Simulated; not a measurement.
## Single-point calculation, with input and output: RbHg3

RbHg3 (P6₃/mmc, 8 atoms in the cell), computed with DFT LDA, scalar-relativistic, plane waves, PAW, no spin polarisation.

The structure derives from a Materials Project entry. Figures and captions count atoms from 1; the log counts them from 0 in places.

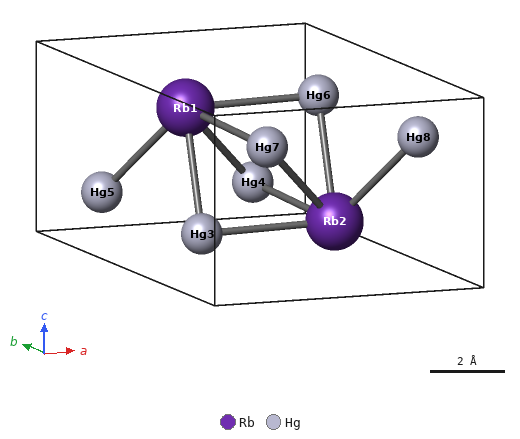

**Figure 1.** The input geometry (ball-and-stick view of the cell of the calculation, seen at an oblique angle; atoms are numbered from 1 in the order of the input).

The input
```yaml
crystal:
  lattice:
    - [7.4287813678, 0.0, 0.0]
    - [-3.7143906839, 6.4335133837, 0.0]
    - [0.0, 0.0, 5.52391976]
  atoms:
    - { symbol: Rb, position: [0.33333333, 0.66666667, 0.75] }
    - { symbol: Rb, position: [0.66666667, 0.33333333, 0.25] }
    - { symbol: Hg, position: [0.14639001, 0.29278003, 0.25] }
    - { symbol: Hg, position: [0.70721997, 0.85360998, 0.25] }
    - { symbol: Hg, position: [0.14639001, 0.85360998, 0.25] }
    - { symbol: Hg, position: [0.85360998, 0.70721997, 0.75] }
    - { symbol: Hg, position: [0.29278003, 0.14639001, 0.75] }
    - { symbol: Hg, position: [0.85360998, 0.14639001, 0.75] }
basis:
  ecutwfc: 420
  fft_grid_basis: typed
kpoints:
  mp_grid: { grid: [6, 6, 6] }
hamiltonian:
  xc: lda
  pseudopotentials: { kind: paw }
scf:
  occupations: { method: gaussian, width: 0.05 }
output:
  forces: true
  stress: true
  eigenvalues: true
  bader: true
  write_density: true
  volumetric_format: npy
```

Run on 2 threads of Intel Xeon @ 2.70GHz, 189 GiB of memory available, shared host.

Launch command:
```bash
dft run input.yaml --threads 2 --pin off --max-ram 4096MiB --backend cpu --events-out ev --progress --plain --runs-dir out
```

What the program printed
```
Engine: dft, x86_64-unknown-linux-gnu
Pseudopotentials: kind: paw
Pseudopotential: Rb, paw, valence charge 9, recommended cutoff 420 eV (normal), Rb.paw
Pseudopotential: Hg, paw, valence charge 20, recommended cutoff 420 eV (normal), Hg.paw
Functional definition: SPW92
  exchange = slater_x
  correlation = pw_c
Crystal: 8 atoms, lattice volume = 264.006 Å³
Basis set: ecut = 420 eV, 5227 PW (Γ)
Bands: 83, of which v1, the nominal top of the filled ones, is band 69 counted from 1 (68 counted from 0)
Symmetry: 24 space group operations
Space group: P63/mmc (ITA 194), of the structure as read, at distance tolerance 6.4e-5 Å
k-points: 28 of 216
Non-local potential: Rb, projectors of the file, l = 0: 3, l = 1: 2, l = 2: 2
Non-local potential: Hg, projectors of the file, l = 0: 3, l = 1: 2, l = 2: 2, l = 3: 1
PAW form: soft (Blöchl's): semilocal exchange-correlation on the pseudo side does not see the compensation charge
PAW frozen core: Rb, regenerated for the run's functional, and the local potential with it (the file was generated under x = pbe(κ = 0.804, μ = 0.2195149727645171), c = pbe(β = 0.06672455060314922))
PAW frozen core: Hg, regenerated for the run's functional, and the local potential with it (the file was generated under x = pbe(κ = 0.804, μ = 0.2195149727645171), c = pbe(β = 0.06672455060314922))
PAW one-centre angular grid: Rb, 110 points (default); XC on 64 Gauss nodes
PAW one-centre angular grid: Hg, 590 points (default); XC on 64 Gauss nodes
Initial density: superposition of atomic densities (neutral atoms: chi_scale 0, normalization atom), corrected by the library's trained network
Initial wavefunctions: pseudopotential atomic-orbital guess
Functional: x = slater, c = lda
SCF iter   1: F=—  HF=-87477.221350 eV  |F-HF|=—  |Δ(HF+E_count)|=         —  Δρ=3.90e-3  dr2=4.89e-2  ethr=1.77e-3  ⟨swp⟩=6.3  Hψ=8314  notcnv=0  defer=32
preconditioner: auto → LDOS  [metal: Δε(μ)=0.021 eV  Ē_g=10.129 eV  σ=0.050 eV  W_gap=0.23  n_scr=58 (ndim 8)  ℏωp=21.2 eV  f_vac=0.044  D(μ)=6.33/eV (n_scr^D=44)  β→1.0]
SCF iter   2: F=—  HF=-87477.218091 eV  |F-HF|=—  |Δ(HF+E_count)|=   3.26e-3  Δρ=3.48e-3  dr2=2.99e-2  ethr=3.54e-5  ⟨swp⟩=2.9  Hψ=4433  notcnv=0  defer=223
SCF iter   3: F=—  HF=-87477.209205 eV  |F-HF|=—  |Δ(HF+E_count)|=   8.89e-3  Δρ=7.52e-4  dr2=1.84e-3  ethr=2.17e-5  ⟨swp⟩=2.0  Hψ=3801  notcnv=0  defer=223
SCF iter   4: F=—  HF=-87477.208722 eV  |F-HF|=—  |Δ(HF+E_count)|=   4.83e-4  Δρ=1.43e-4  dr2=1.17e-4  ethr=1.34e-6  ⟨swp⟩=2.0  Hψ=3107  notcnv=0  defer=223
SCF iter   5: F=—  HF=-87477.208702 eV  |F-HF|=—  |Δ(HF+E_count)|=   2.07e-5  Δρ=7.90e-5  dr2=2.44e-5  ethr=8.49e-8  ⟨swp⟩=2.0  Hψ=3142  notcnv=0  defer=223
SCF iter   6: F=—  HF=-87477.208516 eV  |F-HF|=—  |Δ(HF+E_count)|=   1.86e-4  Δρ=1.29e-5  dr2=4.81e-7  ethr=1.77e-8  ⟨swp⟩=2.0  Hψ=3140  notcnv=0  defer=223
SCF iter   7: F=-87477.208516 eV  HF=-87477.208516 eV  |F-HF|=5.20e-9  |Δ(HF+E_count)|=   1.67e-7  Δρ=3.20e-6  dr2=2.36e-8  ethr=7.25e-11  ⟨swp⟩=10.1  Hψ=10895  notcnv=0
SCF 1 converged in 7 iterations: F = -87477.208516 eV  dr2 = 2.36e-8
  greatest PAW one-centre occupation: 1.000 electrons in one spin orbital (limit 2), on the Hg atom at site 6 (counted from 0), in its partial waves of l = 0
```

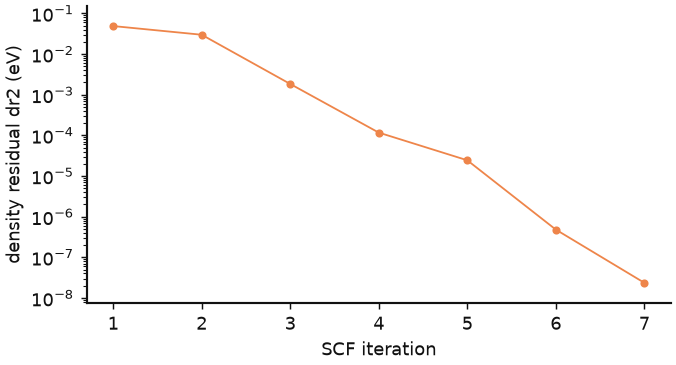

**Figure 2.** Convergence of the self-consistent field: density residual dr2 against the SCF iteration. The residual falls at every step.

```
SCF converged after 7 iterations
Free energy (F): -87477.208516 eV
Harris-Foulkes:  -87477.208516 eV  (|F-HF|=5.20e-9)
Internal energy: -87477.200350 eV  (E = F + TS)
E sigma→0 (E₀):  -87477.204433 eV
Entropy (-TS):   -0.008167 eV (-1.021 meV/atom)
Fermi energy:    9.071058 eV
--- Per-component energies (eV) ---
  E_band       = -3123.957991
  E_kinetic    = 4014.205796
  E_local      = -21607.899871  (includes V_loc(G=0)·N_el)
  E_nonlocal   = 837.217624
  E_hartree    = 9126.909248
  E_xc         = -1569.313881
  E_vxc        = -1841.270744  (∫ρ·V_xc dr)
  E_paw        = -62983.787164  (= ΣΔE_a)
  E_vpaw       = -2780.040289  (= ΣTr[D̂ρ^β])
  E_aug_tail   = 0.005064  (compensation charges beyond the density's cutoff)
  E_ewald      = -15298.536241
  E_core_change = 3.999075  (= ΣΔE_core)
  E_smearing   = -0.008167  (= −TS)
  E_closure    = -0.000000  (closes the sum)
  Σ components = -87477.208516   (vs F -87477.208516, Δ=0.00e0)
--- Forces (eV/Å), atoms counted from 1 ---
  atom   1  Rb     0.00000000    -0.00000000     0.00000000
  atom   2  Rb     0.00000000     0.00000000     0.00000000
  atom   3  Hg    -0.00000000    -0.26251378     0.00000000
  atom   4  Hg     0.22734360     0.13125689     0.00000000
  atom   5  Hg    -0.22734360     0.13125689     0.00000000
  atom   6  Hg     0.00000000     0.26251378     0.00000000
  atom   7  Hg    -0.22734360    -0.13125689     0.00000000
  atom   8  Hg     0.22734360    -0.13125689     0.00000000
  max |Σ_I F_I| component: 1.11e-16 eV/Å
--- Stress (GPa, compression-positive) ---
       -2.621574       0.000000       0.000000
       -0.000000      -2.621574       0.000000
        0.000000       0.000000      -3.019639
  P = ⅓ Tr σ = -2.7543 GPa (-27.543 kbar)
--- Band table (eV; the first three rows and the last of 28) ---
  k-point 0: bands = ["-106.0850", "-106.0847", "-106.0847", "-106.0846", "-106.0845", "-106.0845", "-54.3839", "-54.3839", "-54.3820", "-54.3820", "-54.3813", "-54.3765", "-54.3716", "-54.3697", "-54.3689", "-54.3652", "-54.3652", "-54.3612", "-54.3612", "-54.3603", "-54.3603", "-54.3581", "-54.3581", "-54.3553", "-18.4478", "-18.4434", "-2.6558", "-2.6558", "-2.6138", "-2.6015", "-2.6015", "-2.5679", "1.4869", "1.6463", "1.6737", "1.6737", "1.6766", "1.7199", "1.7814", "1.7814", "1.8916", "1.9120", "1.9120", "1.9393", "2.0913", "2.0913", "2.2543", "2.2543", "2.3222", "2.3711", "2.3711", "2.4126", "2.4126", "2.4476", "2.5181", "2.5181", "2.5264", "2.5264", "2.6658", "2.7171", "2.7171", "2.7486", "2.8619", "5.1224", "5.1224", "6.4664", "6.9707", "6.9707", "7.7997", "8.7627", "9.8782", "10.9605", "10.9605", "11.2476", "11.2476", "12.2923", "12.2923", "12.7217", "12.7217", "13.4759", "14.4336", "14.4430", "14.4430"]
  k-point 1: bands = ["-106.0850", "-106.0847", "-106.0847", "-106.0847", "-106.0845", "-106.0845", "-54.3840", "-54.3840", "-54.3823", "-54.3823", "-54.3810", "-54.3769", "-54.3715", "-54.3703", "-54.3675", "-54.3646", "-54.3646", "-54.3612", "-54.3612", "-54.3604", "-54.3604", "-54.3583", "-54.3583", "-54.3561", "-18.4473", "-18.4436", "-2.6505", "-2.6505", "-2.6202", "-2.6029", "-2.6029", "-2.5828", "1.5542", "1.6107", "1.6981", "1.6981", "1.6998", "1.6998", "1.7368", "1.7575", "1.9344", "1.9344", "1.9480", "2.0020", "2.0374", "2.0374", "2.2532", "2.3612", "2.3612", "2.3650", "2.3650", "2.3883", "2.3883", "2.4634", "2.4634", "2.4826", "2.5387", "2.5387", "2.6698", "2.7433", "2.7879", "2.7905", "2.7905", "5.2295", "5.2295", "5.7441", "6.9497", "6.9497", "8.0047", "8.9508", "9.7876", "9.7876", "10.6083", "11.1844", "11.1844", "12.7260", "12.7260", "13.6995", "14.0292", "14.0292", "14.2498", "14.4662", "14.5601"]
  k-point 2: bands = ["-106.0849", "-106.0847", "-106.0847", "-106.0847", "-106.0846", "-106.0846", "-54.3840", "-54.3840", "-54.3830", "-54.3830", "-54.3801", "-54.3777", "-54.3713", "-54.3708", "-54.3649", "-54.3631", "-54.3631", "-54.3612", "-54.3612", "-54.3603", "-54.3603", "-54.3591", "-54.3591", "-54.3585", "-18.4463", "-18.4441", "-2.6369", "-2.6369", "-2.6318", "-2.6128", "-2.6087", "-2.6087", "1.5855", "1.6114", "1.6514", "1.6514", "1.7554", "1.7554", "1.7707", "1.8648", "1.8944", "1.8944", "1.9134", "1.9134", "2.1069", "2.1167", "2.2663", "2.3100", "2.3100", "2.3285", "2.3285", "2.4743", "2.4743", "2.5145", "2.5145", "2.5839", "2.6326", "2.6326", "2.6684", "2.6919", "2.7288", "2.8395", "2.8395", "4.5165", "5.5650", "5.5650", "6.6954", "6.6954", "8.5295", "9.1751", "9.1751", "9.2245", "10.1370", "10.1370", "11.6192", "13.5527", "14.1418", "14.1418", "14.3334", "14.4663", "14.9564", "15.0039", "15.0039"]
  k-point 27: bands = ["-106.0848", "-106.0848", "-106.0846", "-106.0846", "-106.0846", "-106.0846", "-54.3836", "-54.3836", "-54.3836", "-54.3836", "-54.3790", "-54.3790", "-54.3709", "-54.3709", "-54.3617", "-54.3617", "-54.3617", "-54.3617", "-54.3616", "-54.3616", "-54.3601", "-54.3601", "-54.3600", "-54.3600", "-18.4450", "-18.4450", "-2.6765", "-2.6765", "-2.6425", "-2.6425", "-2.5914", "-2.5914", "1.6689", "1.6689", "1.7329", "1.7329", "1.7346", "1.7346", "1.8916", "1.8916", "1.9125", "1.9125", "1.9661", "1.9661", "2.2710", "2.2710", "2.3014", "2.3014", "2.3072", "2.3072", "2.3166", "2.3166", "2.4784", "2.4784", "2.4956", "2.4956", "2.5772", "2.5772", "2.6981", "2.6981", "2.7634", "2.7634", "3.7486", "3.7486", "5.4189", "5.4189", "5.5906", "5.5906", "9.7325", "9.7325", "9.7595", "9.7595", "10.4449", "10.4449", "12.7244", "12.7244", "13.5643", "13.5643", "13.6081", "13.6081", "14.0982", "14.0982", "14.3823"]
--- Bader charges: 8 sites ---
  site symbol  charge [e]  shift [e]
     0     Rb      0.7115     0.0000
     1     Rb      0.7115     0.0000
     2     Hg     -0.2372     0.0000
     3     Hg     -0.2372     0.0000
     4     Hg     -0.2372     0.0000
     5     Hg     -0.2372     0.0000
     6     Hg     -0.2372     0.0000
     7     Hg     -0.2372     0.0000
  estimated error of the sums over rays = 1.5e-4 e
```

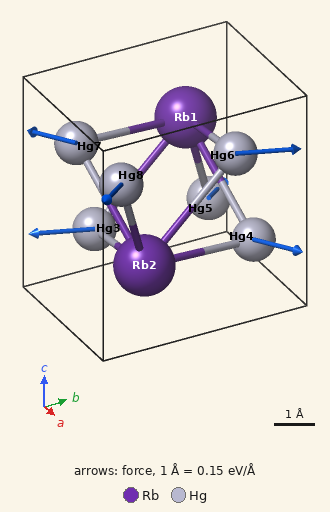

**Figure 3.** Forces on the atoms as blue arrows (ball-and-stick view of the cell of the calculation, seen slightly off an axis; atoms are numbered from 1 in the order of the input). The largest act on all 6 Hg atoms (0.26 eV/Å). The geometry is not a stationary point of this energy.

Summary

```json
{"quantity": "outcome", "value": "converged"}
{"quantity": "space group (tolerance 0.01 Å)", "value": "P6₃/mmc (194)"}
{"quantity": "electrons treated", "value": "138"}
{"quantity": "free energy", "value": "−87477.2085 eV"}
{"quantity": "Fermi energy", "value": "9.071 eV"}
{"quantity": "gap on the k-point mesh", "value": "none (metallic)"}
{"quantity": "pressure", "value": "−2.75 GPa"}
{"quantity": "largest force (length of the vector)", "value": "0.263 eV/Å"}
{"quantity": "wall time", "value": "41 s (CPU time 81 s)"}
{"quantity": "peak memory", "value": "0.8 GiB"}
```

Notes

Spin–orbit coupling is left out, which matters for Hg.
